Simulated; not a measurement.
# V_O (site 2) (+2) in a 88-atom cell of Li5SbO5 (C2/m), part 2 of 2

How does the lattice of Li5SbO5 (C2/m) respond to V_O (site 2) at charge +2, and which states lie at the filling edge? The model is a cell of 88 host atoms with 1 O taken out.

Plane-wave PAW DFT, PBEsol; relaxation and single points of a defect supercell at fixed charge in a uniform background.

So far: Set-up; Relaxation, PBEsol.

## Step 2: Relaxation, PBEsol (continued)

Level of this step: plane-wave PAW DFT, PBEsol; relaxation of all atoms of a defect supercell at fixed charge in a uniform background.

The steps of the relaxation:

```
step  energy less that of the first step (eV)  largest force component (eV/Å)
   1                                   0.0000                          3.8766
   2                                  -2.5151                          1.3685
   3                                  -3.4304                          1.5073
   4                                  -3.6146                          0.1862
   5                                  -3.6836                          0.2202
   6                                  -3.7160                          0.0361
   7                                  -3.7194                          0.0370
   8                                  -3.7199                          0.0041
```

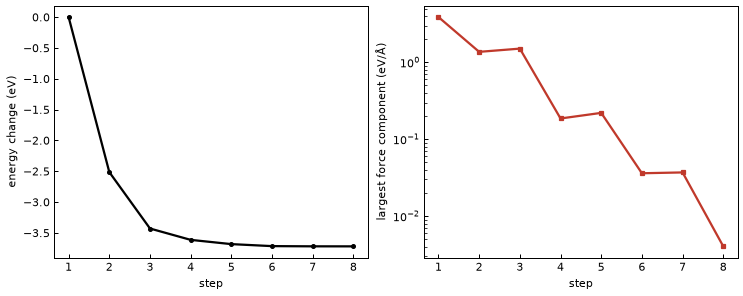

Energy and largest force along the relaxation.

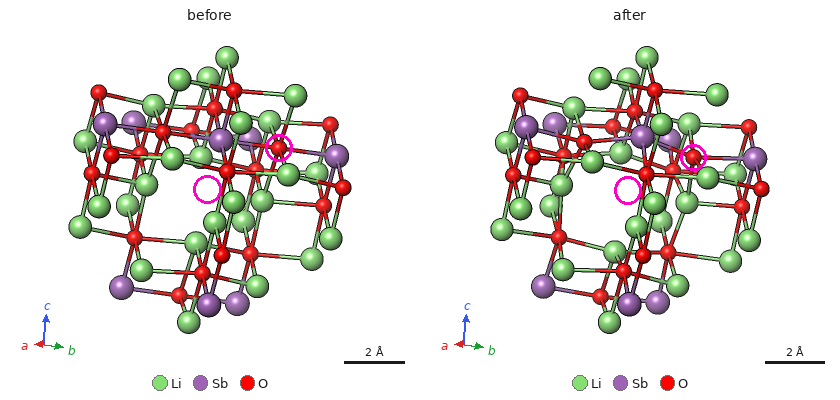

Before and after: the atoms that start within 5 Å of the centre. O40, which moves most, is ringed if it is among them. A ring with no atom in it marks the empty centre.

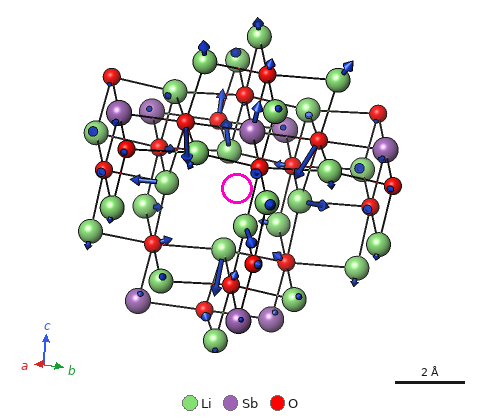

Displacements in the relaxation from the typed sites near the centre, exaggerated, the mean shift taken out; the longest in the cell stands for 0.35 Å. A ring marks the centre wherever it is empty.

The atoms that moved most (Å, from the sites as typed, ahead of the random displacement, the mean shift of all atoms taken out):

```
atom      dx      dy      dz  length
 O40  -0.169  -0.092  -0.290   0.348
 O62  -0.169   0.091  -0.288   0.346
Li67   0.294   0.005  -0.114   0.316
 Li3  -0.252   0.000   0.189   0.315
 Li5  -0.074   0.001  -0.304   0.313
Li22  -0.096   0.201  -0.015   0.223
Li44  -0.094  -0.200  -0.014   0.222
 O18  -0.009   0.000   0.199   0.199
```

The largest force component ends at 0.0041 eV/Å, within the tolerance of 0.02 eV/Å. The energy fell by 3.72 eV, counted from the randomly displaced start.

Neighbours of the ideal centre at the end:

```
atom  distance (Å)
Sb82         2.169
 Li5         2.273
Li44         2.286
Li22         2.297
 Li3         2.378
Li67         2.433
 O62         2.526
 O40         2.532
```

## Step 3: Single point

The relaxed structure is kept and the sampling changed to a 2×2×2 shifted mesh. This run also reports how far each state near the gap is spread.

The sampling is now a 2×2×2 shifted mesh.

qp2.point/input.yaml reads:

```yaml
crystal:
  checkpoint: "../qp2.relax.run"
  host: checkpoint
total_charge: 2
basis:
  ecutwfc: 420
  xc_grid: 2
hamiltonian:
  xc: pbesol
kpoints:
  mp_grid: { grid: [2, 2, 2], shift: [0.5, 0.5, 0.5] }
scf:
  occupations: { method: fermi_dirac, width: 0.01 }
  max_iter: 80
output:
  forces: true
  eigenvalues: true
  charged_corrections:
    epsilon: [3.28, 3.42, 3.24]
    static_epsilon: [[14.06, 0.0, 0.71], [0.0, 11.71, 0.0], [0.71, 0.0, 10.3]]
    defect_position: [0.421045, 0.421045, 0.340731]
  eigenstates: { localisation: true }
  populations: true
  band_densities: [{ bands: [v1, v1] }, { bands: [c1, c1] }]
  write_density: true
  write_potential: true
  volumetric_format: npy
checkpoint:
  read: "../qp2.relax.run"
  write: "../qp2.point.run"
  compress: false
  write_wavefunctions: false
  write_every: 100000
```

Run with:

```
> dft run input.yaml --threads 4 --pin off --max-ram 7536MiB --backend cpu --events-out ev --progress --plain --runs-dir out
```

Numbers of over 12 decimals in the logs are rounded to 6 here.

What it wrote:

```text
[...]
crystal.checkpoint: the structure is that of <dir>, a `relax` run, at its step 8: its result, under pbesol at a charge of 2 e; 87 atoms read, 0 with a starting moment; crystal.structure_sha256 for this input is
[...]
Crystal: 87 atoms, lattice volume = 855.080 Å³
Basis set: ecut = 420 eV, 16739 PW (Γ), exchange–correlation on 144×144×160 points (8 copies of the dense FFT grid, shifted against one another)
Bands: 323, of which v1, the nominal top of the filled ones, is band 236 counted from 1 (235 counted from 0)
Symmetry: 1 space group operations
[...]
k-points: 4 of 8 (time reversal used)
[...]
Stability of the state it starts from, as read at its close in the unpolarized treatment: not read negative (Ritz values of 1 − χ₀K, real part plus size of imaginary part, from 1.0 to 1.2, by its mixing steps under no symmetry)
[...]
iter 1 solved again at ethr=2.11e-6 eV; its pass at ethr=3.10e-3 eV (dr2=9.97e-3 eV) is discarded
[...]
SCF iter   7: F=-81336.101591 eV  HF=-81336.101591 eV  |F-HF|=2.08e-8  |Δ(HF+E_count)|=   1.40e-7  Δρ=3.23e-6  dr2=9.09e-8  ethr=2.12e-11  ⟨swp⟩=18.2  Hψ=9974  notcnv=0
SCF 1 converged in 7 iterations: F = -81336.101591 eV  dr2 = 9.09e-8
[...]
SCF converged after 7 iterations
Free energy (F): -81336.101591 eV
[...]
Internal energy: -81336.101591 eV  (E = F + TS)
E sigma→0 (E₀):  -81336.101591 eV
Fermi energy:    6.097987 eV
[...]
--- Forces (eV/Å), atoms counted from 1 ---
  atom   1  Li     0.00178043     0.00014133     0.00877026
  atom   2  Li     0.00410971    -0.00091416     0.00016329
  atom   3  Li    -0.02234431     0.00004370    -0.00660488
  [... 1 atom left out ...]
  atom   5  Li    -0.01178109    -0.00026198    -0.01689826
  [... 15 atoms left out ...]
  atom  21  O      0.04812766    -0.00092722    -0.06485008
  atom  22  Li     0.00580080     0.00179452     0.00547722
  [... 17 atoms left out ...]
  atom  40  O      0.01212626    -0.05248012     0.03268623
  [... 3 atoms left out ...]
  atom  44  Li     0.00611134    -0.00592357     0.00527120
  [... 17 atoms left out ...]
  atom  62  O      0.01151017     0.05325571     0.03031109
  [... 4 atoms left out ...]
  atom  67  Li    -0.00343816     0.00095209    -0.00885825
  [... 4 atoms left out ...]
  atom  72  O     -0.07602069    -0.00098561     0.01843270
  [... 9 atoms left out ...]
  atom  82  Sb    -0.00357686     0.00125673    -0.01653105
  [... 5 atoms left out ...]
  max |Σ_I F_I| component: 5.15e-5 eV/Å
--- Charged-cell corrections in eV (Makov–Payne, q = +2.000 e, ε = [3.280, 3.420, 3.240] of the electrons, [[14.060, 0.000, 0.710], [0.000, 11.710, 0.000], [0.710, 0.000, 10.300]] with the ions) ---
[...]
F Makov-Payne    = n/a  (the rows are of the electrons' constant alone; dft place-levels tells what screens the charge)
[...]
--- Band table (eV) ---
[...]
[... further k-points left out ...]
--- Löwdin populations: 87 sites ---
  site symbol       q [e]
     0     Li      2.2564
     1     Li      2.2390
     2     Li      2.2545
  [... 1 atom left out ...]
     4     Li      2.2515
  [... 15 atoms left out ...]
    20      O      7.0079
    21     Li      2.2432
  [... 17 atoms left out ...]
    39      O      6.9290
  [... 3 atoms left out ...]
    43     Li      2.2432
  [... 17 atoms left out ...]
    61      O      6.9293
  [... 4 atoms left out ...]
    66     Li      2.2307
  [... 4 atoms left out ...]
    71      O      7.0036
  [... 9 atoms left out ...]
    81     Sb     12.9291
  [... 5 atoms left out ...]
  spilling = 0.009328 (of n_electrons = 472.000000)
--- Band densities, each state counted as filled ---
  window                                       electrons  max residual (eV)  cut levels
  bands: [v1, v1]                               2.000000             2.9e-9           0
  bands: [c1, c1]                               2.000000             2.7e-4           0
```

Run time: 2 min. Hardware: 4 threads of Intel Xeon Platinum 8259CL at 2.50GHz (Skylake/Cascade Lake), shared host; peak memory 5 GiB.

The column dr2 measures how far the density is from self-consistency, as an energy; F and HF (Harris–Foulkes) agree once it is small.

Under PBEsol at a 2×2×2 shifted mesh the largest force component on this structure is 0.08 eV/Å.

From eigenstates.tsv, first k-point; energies on the run's zero. The participation number counts the atoms that a state is spread over, of 87; bands count from 0.

```
spin  band  energy (eV)  occupation  participation  largest share on  share
both   230        4.734        2.00           16.9                O8   0.11
both   231        4.750        2.00           15.6               O18   0.11
both   232        4.816        2.00           28.7               O61   0.06
both   233        4.884        2.00           13.0                O8   0.13
both   234        4.896        2.00           16.7               O29   0.12
both   235        4.932        2.00           12.0               O29   0.17
both   236        7.264        0.00           11.8              Sb82   0.21
both   237        8.571        0.00           50.0              Sb27   0.05
both   238        8.853        0.00           30.9              Sb38   0.08
both   239        9.104        0.00           33.0              Sb71   0.07
both   240        9.654        0.00           20.1              Sb16   0.14
```

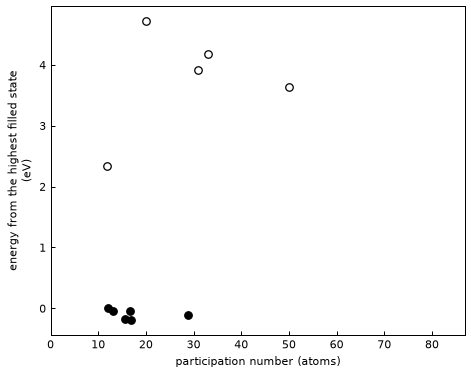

States next to the filling edge at the first k-point: energy against spread. Filled marks are occupied, open marks empty.

Under PBEsol at the first k-point of a 2×2×2 shifted mesh, the highest filled state is spread over 12 of 87 atoms, and the lowest empty one, 2.33 eV above it, is spread over 12 of 87 atoms.

Löwdin populations of the atoms near the centre, and their excess over far atoms of the same element, which can also hold differences between inequivalent host sites (the log counts sites from 0):

```
atom  distance from the centre (Å)  electrons  excess
Sb82                          2.17     12.929   0.069
 Li5                          2.27      2.252  -0.003
Li44                          2.29      2.243  -0.012
Li22                          2.30      2.243  -0.012
 Li3                          2.38      2.254   0.000
Li67                          2.43      2.231  -0.024
 O62                          2.53      6.929  -0.115
 O40                          2.53      6.929  -0.116
```

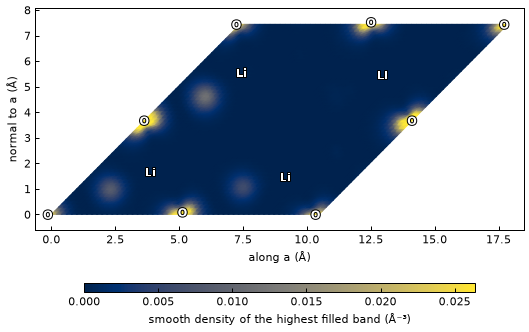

Smooth density of the highest filled band in the ab plane at fractional z = 0.341, through the centre, with atoms of Li and O within 0.45 Å of it.

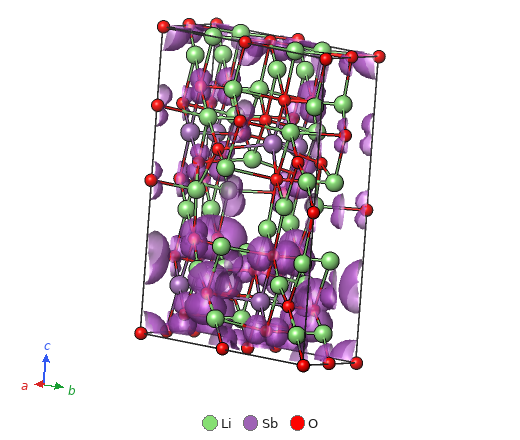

Surface of smooth density of the highest filled band = 0.0099 Å⁻³, which holds about 70 % of the integral of its size. Bonds to atoms that aren't drawn are left out.

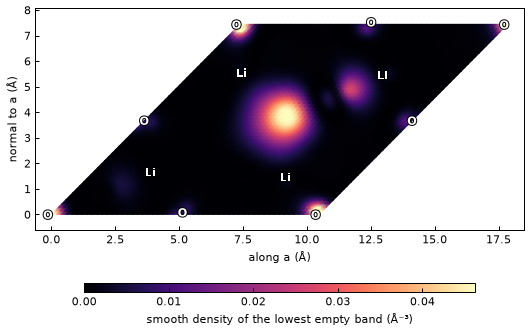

Smooth density of the lowest empty band in the ab plane at fractional z = 0.341, through the centre, with atoms of Li and O within 0.45 Å of it.

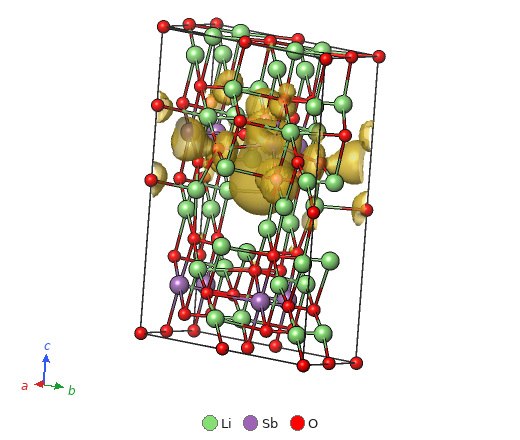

Surface of smooth density of the lowest empty band = 0.015 Å⁻³, which holds about 70 % of the integral of its size. Bonds to atoms that aren't drawn are left out.

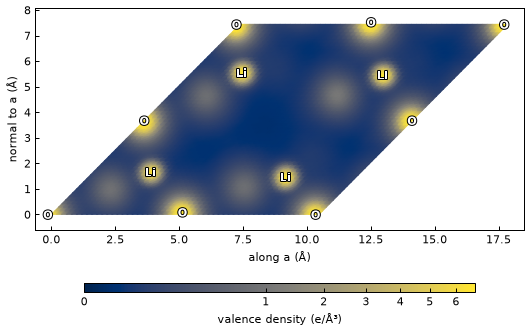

Valence density in the ab plane at fractional z = 0.341, through the centre, with atoms of Li and O within 0.45 Å of it. It is the smooth field of the valence electrons, not physical close to the nuclei. The colour scale is stretched toward low values.

## Step 4: Outcome

```
charge                                                                 : +2
total moment                                                           : none, the run has no spin polarisation
energy gained in the first finished relaxation of this state as set up : 3.72 eV, from the randomly displaced start
largest displacement from the ideal sites                              : 0.35 Å
atoms nearest to the centre                                            : Sb 2.17, Li 2.27, Li 2.29, Li 2.30, Li 2.38, Li 2.43 Å
highest filled state at the first k-point                              : spread over 12 of 87 atoms
lowest empty state at the first k-point                                : 2.33 eV above it, spread over 12 of 87 atoms
```

What this shows: At charge +2 the cell relaxes by 3.72 eV from its start (a figure that depends in part on that start) in its first finished relaxation; after the last one (PBEsol) atoms stand up to 0.35 Å from the ideal sites; at the first k-point the highest filled state is spread over 12 of 87 atoms and the lowest empty one lies 2.33 eV above it. The energy fell by 3.720 eV from the randomly displaced start; against the sites as typed, O40 ends farthest off, by 0.35 Å, once the mean shift is taken out. Limits: the images are only 8.1 Å apart; PBEsol makes the gap too small and tends to spread out bound carriers; spin–orbit coupling, which can matter with heavy atoms, is left out.

[Logs are printed without paths, hosts, clocks, repeated set-up lines and the standing remarks that a program may print on its own settings, such as how far it seeks lower states.]

[Hosts, paths, dates, database ids (printed as entryN), source tags and the programs' standing remarks are cut or masked in the printed files.]

[A defect's name tells the site on which it was built; relaxed atoms can leave that site.]

[For some hosts the program warned that the k-mesh of the response run may be too coarse for force constants and the static dielectric constant; such warnings are not shown here.]
